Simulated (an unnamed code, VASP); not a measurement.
# Cross-check of ZnS between VASP and the unnamed code, part 2 of 2

Wanted: the spread between two codes on one cell, functional and k mesh.  Valence electrons are named where the data sets of a main pair hold unlike numbers.

VASP 6.6.1 and the unnamed code.

So far. Step 2 (VASP: band structure, HSEsol): The k-mesh is coarse for exact exchange; levels may shift by about 0.1 eV on a finer one.

The database entry behind the starting cell differs from later determinations by our own check (about 0.1 % short), so it need not match the best structure at ambient conditions.

## (3) the unnamed code: band structure, HSEsol

Level of this step: the unnamed code beside VASP: Kohn-Sham DFT, plane waves, HSEsol (unnamed code).

The unnamed code runs on its default PAW (the set named soft_2) files.

The same cell, functional, mesh and smearing now go to the unnamed code, which takes its cutoff from its data sets.

input.yaml reads:

```yaml
crystal:
  lattice:
    - [0.0, 2.702, 2.702]
    - [2.702, 0.0, 2.702]
    - [2.702, 2.702, 0.0]
  atoms:
    - { symbol: Zn, position: [0.25, 0.25, 0.25] }
    - { symbol: S, position: [0.0, 0.0, 0.0] }
hamiltonian:
  xc:
    exchange: hjs_pbesol
    correlation: pbesol
    exx: { coeff: 0.25, omega: 0.2 }
  pseudopotentials: { kind: paw }
kpoints:
  mp_grid: { grid: [5, 5, 5] }
  band_path:
    path:
      - [0.0, 0.0, 0.0]
      - [0.5, 0.0, 0.5]
      - [0.5, 0.2, 0.7]
      - [0.4, 0.35, 0.75]
      - [0.15, 0.15, 0.3]
      - [0.2, 0.2, 0.2]
      - [0.55, 0.4, 0.55]
      - [0.6, 0.25, 0.65]
      - [0.5, 0.25, 0.75]
      - [0.5, 0.5, 0.5]
      - [0.375, 0.375, 0.75]
      - [0.5, 0.0, 0.5]
    npoints: 1
scf:
  occupations: { method: gaussian, width: 0.02 }
  n_extra_bands: 7
output:
  forces: true
  stress: true
  eigenvalues: true
```

The run is started by

```sh
> dft run input.yaml --threads 4 --pin off --max-ram 9216MiB --backend cpu --events-out ev --progress --plain --runs-dir out
```

Numbers of over 12 decimals in the logs are rounded to 6 here.

What it wrote:

```text
Warning: output.stress: scf.convergence.dr2_threshold = 1e-7 eV (the SCF's general default) is looser than the 2e-10 eV advised for a printed stress (1e-10 eV for each atom of the cell: 2). What an SCF threshold leaves in a stress goes as its square root, and in the free energy as the threshold itself, and one threshold admits the most on a small cell: [figures from the program's tests cut] Set scf.convergence.dr2_threshold to 2e-10 eV or tighter. The threshold is an SCF's pass mark: one that does not reach it within its budget of iterations ends unconverged, or closes short of it on a stop that the run arms, and scf.convergence.dr2_threshold's page says what that costs each kind of run
Warning: output.stress: scf.exx.energy_threshold = 1e-6 eV is looser than the 2e-8 eV advised for a stress under a hybrid functional (1e-8 eV for each atom of the cell: 2). Every SCF of the exchange loop can meet its threshold on dr2 while the loop round them stops early: no threshold on dr2 bounds what that leaves in the stress. Set scf.exx.energy_threshold to 2e-8 eV or tighter. The threshold is the loop's pass mark: a loop that does not reach it within its budget of cycles ends unconverged, and scf.exx.energy_threshold's page has the law
scf.n_extra_bands = 7 over 9 filled bands (N_el = 18.0): the run solves 16 bands
Engine: dft, aarch64-unknown-linux-gnu
Pseudopotentials: kind: paw
Pseudopotential: Zn, paw, valence charge 12, recommended cutoff 420 eV (normal), Zn.paw
Pseudopotential: S, paw, valence charge 6, recommended cutoff 420 eV (normal), S.paw
Functional definition: unnamed
  parameter a_1 = 0.25
  parameter omega_1 = 0.2/angstrom
  exchange = pbe_x(mu = 0.123457) + (-a_1)*hjs_pbesol_x_sr(omega_1) + a_1*exact_x_sr(omega_1)
  correlation = pbe_c(beta = 0.046)
Crystal: 2 atoms, lattice volume = 39.454 Å³
Basis set: ecut = 420 eV, 749 PW (Γ), exchange–correlation on 54×54×54 points (8 copies of the dense FFT grid, shifted against one another)
Bands: 16, of which v1, the nominal top of the filled ones, is band 9 counted from 1 (8 counted from 0)
Symmetry: 24 space group operations
Space group: F-43m (ITA 216), of the structure as read, at distance tolerance 3.4e-5 Å
k-points: 10 of 125 (time reversal used)
Non-local potential: Zn, projectors of the file, l = 0: 2, l = 1: 2, l = 2: 3, l = 3: 1
Non-local potential: S, projectors of the file, l = 0: 2, l = 1: 2, l = 2: 2
PAW form: soft (Blöchl's): semilocal exchange-correlation on the pseudo side does not see the compensation charge
PAW frozen core: Zn, regenerated for the run's functional, and the local potential with it (the file was generated under x = pbe(κ = 0.804, μ = 0.219515), c = pbe(β = 0.066725))
PAW frozen core: S, regenerated for the run's functional, and the local potential with it (the file was generated under x = pbe(κ = 0.804, μ = 0.219515), c = pbe(β = 0.066725))
PAW one-centre angular grid: Zn, 590 points (default); XC on 64 Gauss nodes
PAW one-centre angular grid: S, 110 points (default); XC on 64 Gauss nodes
Initial density: superposition of atomic densities (neutral atoms: chi_scale 0, normalization atom), corrected by the library's trained network
Initial wavefunctions: pseudopotential atomic-orbital guess
Functional: x = pbesol(κ = 0.804, μ = 0.123457), c = pbesol(β = 0.046), warm-up for x = hjs_pbesol + 0.25 (exact − hjs_pbesol) at short range (ω = 0.2 Å⁻¹), c = pbesol(β = 0.046)
SCF iter   1: F=—  HF=-4167.424965 eV  |F-HF|=—  |Δ(HF+E_count)|=         —  Δρ=5.22e-3  dr2=1.49e-2  ethr=1.77e-3  ⟨swp⟩=10.2  Hψ=842  notcnv=0
preconditioner: auto → none  [insulator: Δε(μ)=1.919 eV  Ē_g=14.669 eV  σ=0.020 eV  W_gap=1.00  n_scr=14 (ndim 8)  ℏωp=25.1 eV  f_vac=0.026  D(μ)=0.00/eV (n_scr^D=0)]
iter 2 solved again at ethr=1.42e-6 eV; its pass at ethr=8.28e-5 eV (dr2=2.55e-4 eV) is discarded
SCF iter   2: F=-4167.420295 eV  HF=-4167.420318 eV  |F-HF|=2.31e-5  |Δ(HF+E_count)|=   4.65e-3  Δρ=9.30e-4  dr2=2.35e-4  ethr=1.42e-6  ⟨swp⟩=3.3  Hψ=729  notcnv=0  defer=1
SCF 1 stopped early in 2 iterations: F = -4167.420295 eV  dr2 = 2.35e-4
  greatest PAW one-centre occupation: 0.983 electrons in one spin orbital (limit 2), on the Zn atom at site 0 (counted from 0), in its partial waves of l = 2
Initial density: handed on by an earlier stage of this run
Initial wavefunctions: those handed on with the density
Functional: x = hjs_pbesol + 0.25 (exact − hjs_pbesol) at short range (ω = 0.2 Å⁻¹), c = pbesol(β = 0.046)
Exchange kernel: α = 0.2500, screened, ω = 0.2000 Å⁻¹, Wigner–Seitz truncation, v(0) = 1123.8239 eV·Å³, q-mesh 5×5×5, nearest image of the exchange supercell L = 19.11 Å, pair-density grid 15×15×15, without the augmentation charges, whose exchange is taken in its separable form by FFT convolution over the k-point mesh (sized by the pseudopotential files, 24×24×24 at the most), smooth part of the exact exchange by density-matrix convolution
Frozen-core exchange: fock
SCF iter   1: F=—  HF=-4184.149238 eV  |F-HF|=—  |Δ(HF+E_count)|=         —  Δρ=2.22e-2  dr2=1.02e-1  ethr=1.31e-5  ⟨swp⟩=5.6  Hψ=724  notcnv=0
preconditioner: auto → none  [insulator: Δε(μ)=3.206 eV  Ē_g=17.487 eV  σ=0.020 eV  W_gap=1.00  n_scr=14 (ndim 8)  ℏωp=25.1 eV  f_vac=0.024  D(μ)=0.00/eV (n_scr^D=0)]
SCF iter   2: F=—  HF=-4184.119921 eV  |F-HF|=—  |Δ(HF+E_count)|=   2.93e-2  Δρ=3.62e-3  dr2=6.73e-3  ethr=1.31e-5  ⟨swp⟩=4.3  Hψ=574  notcnv=0
SCF iter   3: F=—  HF=-4184.113092 eV  |F-HF|=—  |Δ(HF+E_count)|=   6.83e-3  Δρ=3.18e-3  dr2=2.82e-3  ethr=1.31e-5  ⟨swp⟩=4.0  Hψ=519  notcnv=0
SCF iter   4: F=—  HF=-4184.112952 eV  |F-HF|=—  |Δ(HF+E_count)|=   1.40e-4  Δρ=7.60e-4  dr2=1.46e-3  ethr=9.22e-6  ⟨swp⟩=2.0  Hψ=260  notcnv=0
SCF iter   5: F=—  HF=-4184.122590 eV  |F-HF|=—  |Δ(HF+E_count)|=   9.64e-3  Δρ=1.95e-3  dr2=8.59e-4  ethr=8.26e-7  ⟨swp⟩=4.1  Hψ=534  notcnv=0
SCF iter   6: F=—  HF=-4184.122264 eV  |F-HF|=—  |Δ(HF+E_count)|=   3.26e-4  Δρ=1.71e-4  dr2=2.31e-5  ethr=8.26e-7  ⟨swp⟩=4.0  Hψ=403  notcnv=0
SCF iter   7: F=—  HF=-4184.122367 eV  |F-HF|=—  |Δ(HF+E_count)|=   1.03e-4  Δρ=2.07e-4  dr2=1.06e-5  ethr=3.44e-8  ⟨swp⟩=3.8  Hψ=358  notcnv=0  defer=1
SCF iter   8: F=-4184.122363 eV  HF=-4184.122363 eV  |F-HF|=4.52e-8  |Δ(HF+E_count)|=   3.91e-6  Δρ=8.22e-6  dr2=8.20e-7  ethr=3.44e-8  ⟨swp⟩=3.1  Hψ=312  notcnv=0
SCF 2 stopped early in 8 iterations: F = -4184.122363 eV  dr2 = 8.20e-7
  greatest PAW one-centre occupation: 0.986 electrons in one spin orbital (limit 2), on the Zn atom at site 0 (counted from 0), in its partial waves of l = 2
hybrid outer 1: dexx = +9.646e-3 eV, tail = 3.69e-5 eV
Exchange kernel: α = 0.2500, screened, ω = 0.2000 Å⁻¹, Wigner–Seitz truncation, v(0) = 1123.8239 eV·Å³, q-mesh 5×5×5, nearest image of the exchange supercell L = 19.11 Å, pair-density grid 15×15×15, without the augmentation charges, whose exchange is taken in its separable form by FFT convolution over the k-point mesh (sized by the pseudopotential files, 24×24×24 at the most), smooth part of the exact exchange by density-matrix convolution
Frozen-core exchange: fock
SCF iter   1: F=—  HF=-4184.121779 eV  |F-HF|=—  |Δ(HF+E_count)|=         —  Δρ=1.24e-4  dr2=4.16e-6  ethr=1.02e-6  ⟨swp⟩=4.6  Hψ=396  notcnv=0
preconditioner: auto → none  [insulator: Δε(μ)=3.209 eV  Ē_g=17.192 eV  σ=0.020 eV  W_gap=1.00  n_scr=14 (ndim 8)  ℏωp=25.1 eV  f_vac=0.026  D(μ)=0.00/eV (n_scr^D=0)]
SCF iter   2: F=—  HF=-4184.121778 eV  |F-HF|=—  |Δ(HF+E_count)|=   9.51e-7  Δρ=1.42e-5  dr2=1.91e-7  ethr=1.93e-8  ⟨swp⟩=3.1  Hψ=327  notcnv=0
SCF iter   3: F=—  HF=-4184.121779 eV  |F-HF|=—  |Δ(HF+E_count)|=   9.74e-7  Δρ=2.05e-5  dr2=9.99e-8  ethr=1.74e-10  ⟨swp⟩=4.2  Hψ=479  notcnv=0  defer=1
SCF iter   4: F=-4184.121779 eV  HF=-4184.121779 eV  |F-HF|=8.97e-10  |Δ(HF+E_count)|=   3.83e-8  Δρ=1.60e-6  dr2=3.48e-9  ethr=1.74e-10  ⟨swp⟩=3.7  Hψ=346  notcnv=0
SCF 3 converged in 4 iterations: F = -4184.121779 eV  dr2 = 3.48e-9
  Residual-converged pass: ⟨swp⟩=3.0  Hψ=288  notcnv=0  max |occ|·‖R‖ = 2.2e-6 eV (tolerance 2.4e-6 eV)  dr2=3.48e-9  dr2_onsite=4.79e-10  max |Δocc| = 0.0e0
hybrid outer 2: dexx = +9.593e-7 eV, tail = 1.86e-8 eV, Δε = 3.46e-3 eV (about 9.44e-5 eV left of the loop's levels)
NSCF: frozen V_eff on 12 k-points
hybrid SCF converged: 2 outer / 12 inner (+2 warm-up), last move |dexx| = 9.59e-7 eV, tail = 1.86e-8 eV
Stability not checked: this state was not tested for a lower state beside it, because the functional holds exact exchange (a hybrid, or Hartree-Fock), whose exchange loop this test does not read (fock_operator; see scf.lower_state_search)
Free energy (F): -4184.121779 eV
Frozen-core exchange: fock
Harris-Foulkes:  -4184.121779 eV  (|F-HF|=8.97e-10)
Internal energy: -4184.121779 eV  (E = F + TS)
E sigma→0 (E₀):  -4184.121779 eV
Fermi energy:    6.572803 eV
--- Per-component energies (eV) ---
  E_band       = -29.368433
  E_kinetic    = 237.706058
  E_local      = -2052.580606  (includes V_loc(G=0)·N_el)
  E_nonlocal   = 649.184840
  E_hartree    = 861.405582
  E_xc         = -184.822013
  E_vxc        = -111.942997  (∫ρ·V_xc dr)
  E_exx        = -53.411523  (= α·E_x^exact, valence–valence)
  E_paw        = -2389.345577  (= ΣΔE_a)
  E_vpaw       = -367.723881  (= ΣTr[D̂ρ^β])
  E_aug_tail   = -0.000364  (compensation charges beyond the density's cutoff)
  E_ewald      = -1253.379294
  E_core_change = 1.121116  (= ΣΔE_core)
  E_smearing   = -0.000000  (= −TS)
  E_closure    = 0.000000  (closes the sum)
  Σ components = -4184.121779   (vs F -4184.121779, Δ=-9.09e-13)
--- Forces (eV/Å), atoms counted from 1 ---
  atom   1  Zn    -0.00000000     0.00000000    -0.00000000
  atom   2  S      0.00000000     0.00000000    -0.00000000
  max |Σ_I F_I| component: 1.11e-16 eV/Å
--- Stress (GPa, compression-positive) ---
       -1.667275       0.000000      -0.000000
        0.000000      -1.667275       0.000000
       -0.000000       0.000000      -1.667275
  P = ⅓ Tr σ = -1.6673 GPa (-16.673 kbar)
--- Band table (eV; the first three rows and the last of 10) ---
  k-point 0: bands = [... 5 lower, -2.5481, 4.9678, 4.9678, 4.9678, 8.1777, 12.5868, 12.5868, 12.5868, ... 3 higher]
  k-point 1: bands = [... 5 lower, -2.5497, 2.6509, 4.6142, 4.6142, 9.4976, 12.6951, 13.1286, 13.1286, ... 3 higher]
  k-point 2: bands = [... 5 lower, -2.5238, -0.1163, 4.1240, 4.1240, 9.4827, 13.1493, 13.1493, 14.6765, ... 3 higher]
  k-point 9: bands = [... 5 lower, -2.2275, 0.1946, 1.9230, 2.7824, 11.4628, 12.0287, 13.3094, 16.1451, ... 3 higher]
```

Run time: 21 s. Hardware: 4 threads of Arm Neoverse V1, shared host; peak memory 0.75 GiB.

## (4) Differences

Known differences besides the potentials themselves: exact exchange at q = 0 is treated differently, which shows on coarse meshes; VASP keeps PBE cores, the unnamed code makes them for the functional; the cutoff is 420 eV in the unnamed code and 400 eV in VASP; VASP takes a coarser grid for exact exchange (PRECFOCK = Fast). Total energies have different zeros and are not compared.

The two programs side by side:

| quantity | unnamed code | VASP | difference |
| --- | --- | --- | --- |
| gap over the path points (eV) | 3.210 | 3.201 | +0.009 |

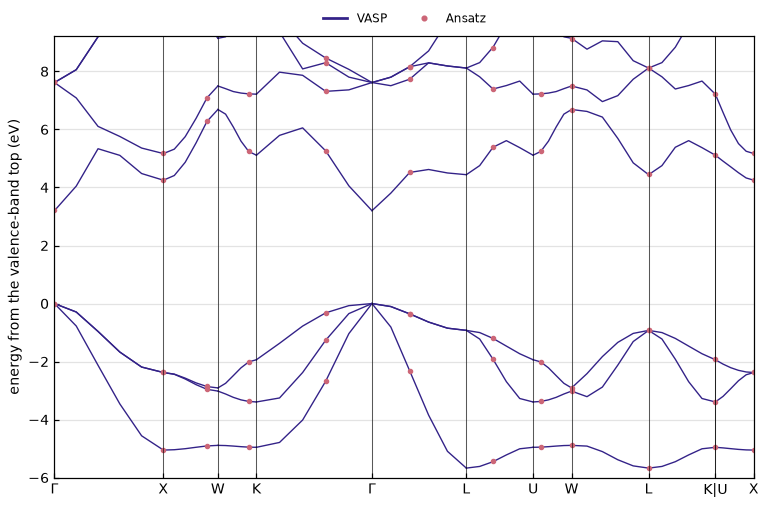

Bands from VASP (lines) and levels from the unnamed code (dots). Dots without a line are higher empty bands that the VASP plot leaves out.

Levels at points of the path, from each program's valence-band top (eV; 4 filled, then empty):

| k (reciprocal lattice) | unnamed code | VASP |
| --- | --- | --- |
| 0.000 0.000 0.000 | -7.52 0.00 0.00 0.00 3.21 7.62 7.62 | -7.45 0.00 0.00 0.00 3.20 7.62 7.62 |
| 0.500 0.000 0.500 | -7.24 -5.04 -2.37 -2.37 4.26 5.18 12.43 | -7.17 -5.05 -2.38 -2.38 4.25 5.17 12.44 |
| 0.500 0.200 0.700 | -7.08 -4.89 -2.95 -2.85 6.28 7.10 9.65 | -7.01 -4.91 -2.96 -2.86 6.28 7.09 9.66 |
| 0.400 0.350 0.750 | -7.11 -4.93 -3.37 -2.00 5.25 7.23 10.44 | -7.04 -4.95 -3.37 -2.01 5.24 7.23 10.47 |
| 0.150 0.150 0.300 | -7.50 -2.67 -1.26 -0.32 5.27 7.31 8.30 | -7.43 -2.67 -1.26 -0.32 5.26 7.31 8.30 |
| 0.200 0.200 0.200 | -7.52 -2.32 -0.35 -0.35 4.53 7.73 8.16 | -7.45 -2.32 -0.35 -0.35 4.52 7.73 8.16 |
| 0.550 0.400 0.550 | -7.23 -5.43 -1.91 -1.20 5.40 7.39 8.82 | -7.16 -5.45 -1.92 -1.20 5.39 7.39 8.83 |
| 0.600 0.250 0.650 | -7.11 -4.93 -3.37 -2.00 5.25 7.23 10.44 | -7.04 -4.95 -3.37 -2.01 5.24 7.23 10.47 |
| 0.500 0.250 0.750 | -7.07 -4.87 -3.01 -2.90 6.68 7.51 9.13 | -7.00 -4.89 -3.02 -2.91 6.69 7.50 9.14 |
| 0.500 0.500 0.500 | -7.28 -5.66 -0.92 -0.92 4.46 8.11 8.11 | -7.21 -5.67 -0.93 -0.93 4.44 8.12 8.12 |

Among the levels compared at these points, filled levels agree within 70 meV and empty ones within 30 meV.

## (5) What came out

```
largest difference of a filled level at the path points (band structure, HSEsol) : 70 meV
```

In words: The largest difference of a filled level at the path points is 70 meV (band structure, HSEsol), within the 80 meV picked in this series as the mark of a large difference. Such differences can come from data sets, numerical settings and the points named under the comparisons, not from the functional's error against experiment.

[Lines on the potential files, build, host, timing and source positions are cut from VASP's logs without a mark.]

[Logs are printed without paths, hosts, clocks, repeated set-up lines and the standing remarks that a program may print on its own settings, such as how far it seeks lower states.]

[Hosts, paths, dates, database ids (printed as entryN), source tags and the programs' standing remarks are cut or masked in the printed files.]
